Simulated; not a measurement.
# How the lattice of GaSb takes up heat

GaSb, cubic, space group F4̄3m (No. 216); a = 6.049 Å. The phonons behind the curve were computed with LDA by linear response on a 4 × 4 × 4 mesh of wavevectors (a plane-wave cutoff of 420 eV and 12 × 12 × 12 k-points), at the computed lattice constants.

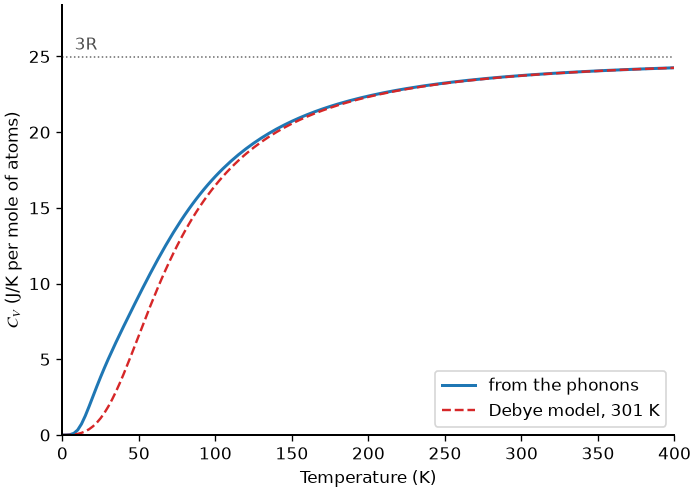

At 300 K the heat capacity is 23.7 J/K per mole of atoms, 95 % of the classical 3R = 24.9. Half of 3R is reached at 67 K and 90 % at 203 K. The highest phonon frequency is 230 cm⁻¹, which corresponds to 331 K: far below that temperature the stiffest modes are hardly excited. The dashed line is a Debye model with 301 K, taken from the second moment of the spectrum. It departs most near 35 K, where it is 3.3 J/K lower than the sum over the computed modes. All of this is harmonic, at constant volume.

Cost of the run (DFPT phonons, LDA, GaSb, 2 atoms, k-mesh 12×12×12, cutoff 420 eV, q-mesh 4×4×4): 5.5 min of wall time on 4 threads of Arm Neoverse V2, shared host.
